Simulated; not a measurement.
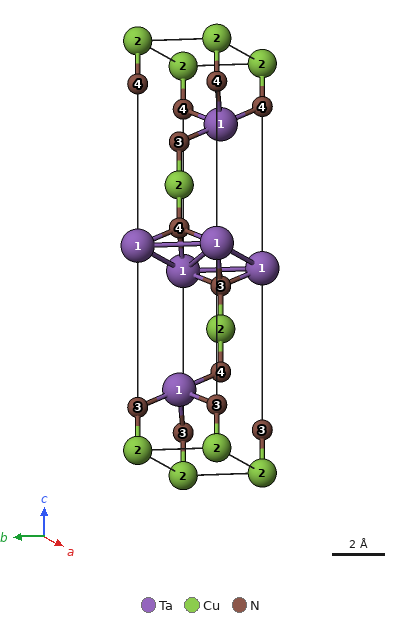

**Figure 1.** The input geometry (ball-and-stick view of the cell 3 times as large as that of the calculation, set on its symmetry axes, seen at an oblique angle; atoms are numbered from 1 in the order of the input). Near neighbours in the crystal (not all of them lie inside the picture): Ta has 6 N at 2.06 Å and 6 Ta at 3.06 Å; Cu has 2 N at 1.80 Å; N has 1 Cu at 1.80 Å and 3 Ta at 2.06 Å.

# Single-point calculation, with input and output: TaCuN₂

The run: single-point calculation of TaCuN₂ (R-3m, 4 atoms in the cell). Method and program: DFT, r2SCAN, plane waves, PAW, Ueff = 1 eV on Cu d, no spin polarisation.

The structure derives from an entry of the Crystallography Open Database. Figures and captions count atoms from 1; the log counts them from 0 in places.

The input
```yaml
crystal:
  lattice:
    - [1.5321388644, 0.8845807858, 5.7178073247]
    - [-1.5321388644, 0.8845807858, 5.7178073247]
    - [0.0, -1.7691615715, 5.7178073247]
  atoms:
    - { symbol: Ta, position: [0.5, 0.5, 0.5] }
    - { symbol: Cu, position: [0.0, 0.0, 0.0] }
    - { symbol: "N", position: [0.1050763823, 0.1050763823, 0.1050763823] }
    - { symbol: "N", position: [0.8949236177, 0.8949236177, 0.8949236177] }
basis:
  ecutwfc: 500
kpoints:
  mp_grid: { grid: [12, 12, 12] }
hamiltonian:
  xc: r2scan
  hubbard: { sites: [{ species: Cu, l: d, u_eff: 1.0 }], double_counting: fll }
scf:
  occupations: { method: cold, width: 0.3 }
output:
  forces: true
  eigenvalues: true
  stress: true
```

Machine: 1 thread of Intel Xeon @ 2.90GHz (Ice Lake), 192 GiB of memory available, shared host.

Launched with:
```bash
dft run input.yaml --threads 1 --pin off --max-ram 2560MiB --backend cpu --events-out ev --progress --plain --runs-dir out
```

Output
```
basis.fft_grid_basis auto: the FFT boxes are laid along the combinations [[1, 0, -1], [0, 1, -1], [0, 0, 1]] of the cell's own vectors, 3.064, 3.064 and 5.985 Å long. The dense box has 24×24×45 points. Along the cell's own vectors, as sized, it would have 45×45×45, 3.52 times as many. Of the 12 symmetry operations that the crystal satisfies within crystal.symmetry.tolerance (time reversal apart; of a slab, those that keep its plane) the dense box along the cell's own vectors carries 12, and the one as laid loses 8 of those. basis.fft_grid_basis: typed keeps the cell's own vectors: state it where this run's energies or levels are differenced outside the engine with another run's, or held beside a run that keeps those vectors.
Ta: projections on atomic orbitals take those of the free atom [Kr 4d10 4f14] 5s2 5p6 5d3 6s2, of charge +0.00 (hamiltonian.pseudopotentials.projection_atoms); the dataset's partial waves leave at most 6.0e-5 of an orbital's norm unspanned inside its sphere
Cu: projections on atomic orbitals take those of the free atom [Ne] 3s2 3p6 3d10 4s1, of charge +0.00 (hamiltonian.pseudopotentials.projection_atoms); the dataset's partial waves leave at most 2.0e-6 of an orbital's norm unspanned inside its sphere
N: projections on atomic orbitals take those of the free atom [He] 2s2 2p3, of charge +0.00 (hamiltonian.pseudopotentials.projection_atoms); the dataset's partial waves leave at most 9.3e-9 of an orbital's norm unspanned inside its sphere
Engine: dft, x86_64-unknown-linux-gnu
Pseudopotentials: kind: paw
Pseudopotential: Ta, paw, valence charge 13, recommended cutoff 500 eV (meta_gga), Ta.paw
Pseudopotential: Cu, paw, valence charge 19, recommended cutoff 500 eV (meta_gga), Cu.paw
Pseudopotential: N, paw, valence charge 5, recommended cutoff 500 eV (meta_gga), N.paw
Functional definition: r2SCAN
  parameter k0 = 0.174
  parameter k1 = 0.065
  parameter a1 = 4.9479
  exchange = r2scan_x(k0 = k0, k1 = k1, a1 = a1)
  correlation = r2scan_c
Crystal: 4 atoms, lattice volume = 46.496 Å³
Basis set: ecut = 500 eV, 1209 PW (Γ), FFT grids on a1−a3, a2−a3, a3, exchange–correlation on 96×96×180 points (64 copies of the dense FFT grid, shifted against one another)
Bands: 26, of which v1, the nominal top of the filled ones, is band 21 counted from 1 (20 counted from 0)
Symmetry: 12 space group operations
Space group: R-3m (ITA 166), of the structure as read, at distance tolerance 3.6e-5 Å
k-points: 189 of 1728
Non-local potential: Ta, projectors of the file, l = 0: 3, l = 1: 2, l = 2: 2, l = 3: 1
Non-local potential: Cu, projectors of the file, l = 0: 3, l = 1: 2, l = 2: 3, l = 3: 1
Non-local potential: N, projectors of the file, l = 0: 2, l = 1: 2, l = 2: 1
PAW form: soft (Blöchl's): semilocal exchange-correlation on the pseudo side does not see the compensation charge
PAW frozen core: Ta, regenerated for the run's functional (the file was generated under x = pbe(κ = 0.804, μ = 0.2195149727645171), c = pbe(β = 0.06672455060314922))
PAW frozen core: Cu, regenerated for the run's functional (the file was generated under x = pbe(κ = 0.804, μ = 0.2195149727645171), c = pbe(β = 0.06672455060314922))
PAW frozen core: N, regenerated for the run's functional (the file was generated under x = pbe(κ = 0.804, μ = 0.2195149727645171), c = pbe(β = 0.06672455060314922))
PAW one-centre angular grid: Ta, 590 points (default); XC on 160 Gauss nodes
PAW one-centre angular grid: Cu, 590 points (default); XC on 160 Gauss nodes
PAW one-centre angular grid: N, 302 points (default); XC on 160 Gauss nodes
Initial density: superposition of atomic densities (chi_scale 0.1, normalization cell, long waves of neutral atoms under a Hubbard term (reshape's long-wave potential 0.02 eV rms, cloud 2.41 Å wide))
Initial wavefunctions: pseudopotential atomic-orbital guess
Functional: x = r2scan, c = r2scan; τ floored in thin density (d = 2e-4 eV/Å³)
SCF iter   1: F=—  HF=-17349.085202 eV  |F-HF|=—  |Δ(HF+E_count)|=         —  Δρ=1.55e-1  dr2=1.15e1  dr2_τ=9.36e-1  ethr=3.10e-3  ⟨swp⟩=5.0  Hψ=18158  notcnv=0
preconditioner: auto → Kerker (q_TF=auto, 2.682 Å⁻¹)  [metal: Δε(μ)=0.077 eV  Ē_g=9.581 eV  σ=0.300 eV  W_gap=0.17  n_scr=16 (ndim 8)  ℏωp=27.8 eV  f_vac=0.000  D(μ)=1.04/eV (n_scr^D=2)]
SCF iter   2: F=—  HF=-17348.479715 eV  |F-HF|=—  |Δ(HF+E_count)|=   6.04e-1  S|Δr|=   2.07e-3  Δρ=9.57e-2  dr2=2.43e0  dr2_τ=1.30e-1  ethr=3.10e-3  ⟨swp⟩=2.7  Hψ=11529  notcnv=0  defer=3
preconditioner: auto → none  [insulator: Δε(μ)=1.283 eV  Ē_g=10.021 eV  σ=0.300 eV  W_gap=1.01  n_scr=16 (ndim 8)  ℏωp=27.8 eV  f_vac=0.000  D(μ)=0.00/eV (n_scr^D=0)  ε∞_Penn≈8.7]
SCF iter   3: F=—  HF=-17347.564471 eV  |F-HF|=—  |Δ(HF+E_count)|=   7.44e-1  S|Δr|=   3.33e-1  Δρ=4.83e-2  dr2=5.44e-1  dr2_τ=8.02e-2  ethr=3.10e-3  ⟨swp⟩=2.2  Hψ=11268  notcnv=0  defer=104
SCF iter   4: F=—  HF=-17347.644016 eV  |F-HF|=—  |Δ(HF+E_count)|=   6.12e-2  S|Δr|=   2.71e-1  Δρ=1.60e-2  dr2=5.83e-2  dr2_τ=5.36e-3  ethr=1.30e-3  ⟨swp⟩=2.0  Hψ=8027  notcnv=0  defer=63
SCF iter   5: F=—  HF=-17347.639840 eV  |F-HF|=—  |Δ(HF+E_count)|=   2.38e-2  S|Δr|=   5.48e-2  Δρ=9.38e-3  dr2=4.83e-2  dr2_τ=5.26e-3  ethr=1.39e-4  ⟨swp⟩=2.1  Hψ=7563  notcnv=0  defer=51
SCF iter   6: F=—  HF=-17347.666713 eV  |F-HF|=—  |Δ(HF+E_count)|=   3.96e-3  S|Δr|=   6.03e-2  Δρ=2.93e-3  dr2=3.58e-3  dr2_τ=1.50e-4  ethr=1.15e-4  ⟨swp⟩=2.0  Hψ=6821  notcnv=0  defer=51
SCF iter   7: F=—  HF=-17347.665797 eV  |F-HF|=—  |Δ(HF+E_count)|=   2.37e-4  S|Δr|=   2.25e-3  Δρ=1.50e-3  dr2=8.76e-4  dr2_τ=9.70e-6  ethr=8.53e-6  ⟨swp⟩=1.1  Hψ=6278  notcnv=0  defer=51
SCF iter   8: F=—  HF=-17347.663183 eV  |F-HF|=—  |Δ(HF+E_count)|=   5.21e-5  S|Δr|=   4.98e-3  Δρ=1.05e-4  dr2=3.02e-6  dr2_τ=4.43e-7  ethr=2.09e-6  ⟨swp⟩=2.0  Hψ=5875  notcnv=0  defer=51
SCF iter   9: F=—  HF=-17347.663045 eV  |F-HF|=—  |Δ(HF+E_count)|=   4.40e-6  S|Δr|=   2.76e-4  Δρ=1.06e-4  dr2=4.05e-6  dr2_τ=4.14e-8  ethr=7.18e-9  ⟨swp⟩=2.1  Hψ=8867  notcnv=0  defer=51
SCF iter  10: F=—  HF=-17347.663226 eV  |F-HF|=—  |Δ(HF+E_count)|=   1.74e-6  S|Δr|=   3.55e-4  Δρ=1.46e-5  dr2=6.71e-8  dr2_τ=9.52e-9  ethr=2.38e-10  ⟨swp⟩=5.9  Hψ=23141  notcnv=0
SCF iter  11: F=-17347.663214 eV  HF=-17347.663214 eV  |F-HF|=1.49e-9  |Δ(HF+E_count)|=   1.35e-7  S|Δr|=   2.43e-5  Δρ=2.33e-6  dr2=2.03e-9  dr2_τ=2.89e-10  ethr=1.60e-10  ⟨swp⟩=3.0  Hψ=17531  notcnv=0
Mixer restart at iter 11: flushing history
SCF iter  12: F=—  HF=-17347.696081 eV  |F-HF|=—  |Δ(HF+E_count)|=         —  Δρ=1.13e-4  dr2=3.29e-6  dr2_τ=1.77e-7  ethr=4.83e-12  ⟨swp⟩=2.0  Hψ=6886  notcnv=0
SCF iter  13: F=—  HF=-17347.696085 eV  |F-HF|=—  |Δ(HF+E_count)|=   3.62e-6  S|Δr|=   2.69e-7  Δρ=2.43e-4  dr2=1.90e-5  dr2_τ=1.46e-7  ethr=4.83e-12  ⟨swp⟩=5.0  Hψ=15936  notcnv=0  recentre
SCF iter  14: F=—  HF=-17347.696081 eV  |F-HF|=—  |Δ(HF+E_count)|=   3.77e-6  S|Δr|=   2.03e-7  Δρ=2.87e-5  dr2=5.55e-7  dr2_τ=2.41e-8  ethr=4.83e-12  ⟨swp⟩=4.9  Hψ=15395  notcnv=0
SCF iter  15: F=-17347.696081 eV  HF=-17347.696081 eV  |F-HF|=5.20e-9  |Δ(HF+E_count)|=   8.89e-8  S|Δr|=   1.78e-8  Δρ=7.01e-6  dr2=1.29e-8  dr2_τ=1.37e-9  ethr=4.83e-12  ⟨swp⟩=2.4  Hψ=19523  notcnv=0
SCF 1 converged in 15 iterations: F = -17347.696081 eV  dr2 = 1.29e-8
  greatest PAW one-centre occupation: 1.000 electrons in one spin orbital (limit 2), on the Cu atom at site 1 (counted from 0), in its partial waves of l = 0
SCF converged after 15 iterations
Stability not checked: this state was not tested for a lower state beside it, because cold or Methfessel-Paxton smearing, or corrected tetrahedra, fill the levels in a way that the test cannot read (fill_not_monotonic; see scf.lower_state_search)
Free energy (F): -17347.696081 eV
F+E_penalty+E_count: -17347.696083 eV  (lagrangian_ev)
Harris-Foulkes:  -17347.696081 eV  (|F-HF|=5.20e-9)
Internal energy: -17347.696081 eV  (E = F + TS)
E sigma→0 (E₀):  -17347.696081 eV
Entropy (-TS):   0.000000 eV (0.000 meV/atom)
Fermi energy:    14.282828 eV
Smearing:        width narrowed from 0.3000 eV (input) to 0.1130 eV after iteration 11, whose occupations did not sum to the number of electrons (Fermi level in a gap)
Step filling:    the computed levels leave a gap of 0.7027 eV = 6.2 smearing widths at the electron count; against every level under it full and every level over it empty, smearing changes F+E_penalty+E_count by +1.43e-7 meV and its σ→0 estimate by -3.96e-6 meV
--- Per-component energies (eV) ---
  E_band       = -576.343527
  E_kinetic    = 934.355895
  E_local      = -5949.411959  (includes V_loc(G=0)·N_el)
  E_nonlocal   = 504.789029
  E_hartree    = 2540.935076
  E_xc         = -408.561518
  E_vxc        = -516.384653  (∫ρ·V_xc dr)
  E_hubbard    = 0.153555  (on-site DFT+U / exact-exchange correction)
  E_vhub       = -4.521557  (the Hubbard potential's part of the band-sum identity)
  E_paw        = -10362.295782  (= ΣΔE_a)
  E_vpaw       = -656.486359  (= ΣTr[D̂ρ^β])
  E_aug_tail   = 0.000292  (compensation charges beyond the density's cutoff)
  E_vtau       = 29.444917  (kinetic-family band-sum trace: ∫τ·v_τ [+ j·A + Jᵃ·Aᵃ] dr)
  E_ewald      = -4606.544152
  E_core_change = -1.116517  (= ΣΔE_core)
  E_smearing   = 0.000000  (= −TS)
  E_closure    = -0.000000  (closes the sum)
  E_count      = -0.000002  (occupations off the electron count; not in F)
  Σ components = -17347.696081   (vs F -17347.696081, Δ=0.00e0)
--- Forces (eV/Å), atoms counted from 1 ---
  atom   1  Ta     0.00000000     0.00000000     0.00000000
  atom   2  Cu     0.00000000    -0.00000000    -0.00000000
  atom   3  N      0.00000000     0.00000000     0.12610256
  atom   4  N     -0.00000000    -0.00000000    -0.12610256
  max |Σ_I F_I| component: 2.78e-17 eV/Å
--- Stress (GPa, compression-positive) ---
       15.086936       0.000000       0.000000
        0.000000      15.086936       0.000000
        0.000000       0.000000      16.257665
  P = ⅓ Tr σ = 15.4772 GPa (154.772 kbar)
--- Band table (eV; the first three rows and the last of 189) ---
  k-point 0: bands = ["-101.6725", "-57.7093", "-57.4171", "-57.4171", "-56.6308", "-22.6154", "-22.2120", "-22.2120", "-3.6856", "-0.7364", "5.6085", "7.9601", "7.9601", "10.1318", "11.1717", "11.4697", "11.4697", "11.7202", "11.7202", "12.7451", "12.7451", "15.5069", "15.5069", "15.8301", "19.2144", "22.3836"]
  k-point 1: bands = ["-101.6725", "-57.7092", "-57.4177", "-57.4173", "-56.6274", "-22.6046", "-22.2704", "-22.2241", "-3.5365", "-0.8253", "5.7521", "7.8285", "8.0597", "10.1441", "11.2517", "11.4377", "11.4949", "11.6907", "11.8615", "12.2805", "12.5038", "15.6472", "15.8745", "15.9136", "19.3325", "21.6204"]
  k-point 2: bands = ["-101.6723", "-57.7091", "-57.4191", "-57.4177", "-56.6181", "-22.5750", "-22.4267", "-22.2568", "-3.1276", "-1.0585", "6.1576", "7.6163", "8.3201", "9.9931", "11.0189", "11.3284", "11.3896", "11.6301", "11.7194", "12.2639", "12.3405", "15.7337", "16.2089", "16.6218", "19.5204", "21.0720"]
  k-point 188: bands = ["-101.6725", "-57.7093", "-57.4171", "-57.4171", "-56.6305", "-22.6163", "-22.2120", "-22.2120", "-3.4622", "-1.2247", "7.0206", "8.1450", "8.1450", "9.0482", "10.1936", "10.7117", "10.7117", "11.4790", "11.4790", "13.8594", "13.8594", "15.4412", "15.4412", "17.5002", "19.3048", "21.7049"]
Occupation matrices written to [file]
```

Key numbers

| quantity | value |
| --- | --- |
| outcome | converged |
| space group (tolerance 0.01 Å) | R-3m (166) |
| electrons treated | 42 |
| free energy | −17347.6961 eV |
| Fermi energy | 14.283 eV |
| gap on the k-point mesh | 0.70 eV |
| pressure | 15.48 GPa |
| largest force (length of the vector) | 0.126 eV/Å |
| wall time | 49 s |
| peak memory | 0.87 GiB |

Settings chosen away from the usual ones: hamiltonian.hubbard set to {"sites": [{"species": "Cu", "l": "d", "u_eff": 1.0}], "double_counting": "fll"}; scf.occupations.method set to cold (from gaussian); scf.occupations.width set to 0.3 (from 0.02). These settings are looser than, or depart from, a standard set-up, so the numbers are not reference values for this system. Spin–orbit coupling is left out, which matters for Ta.
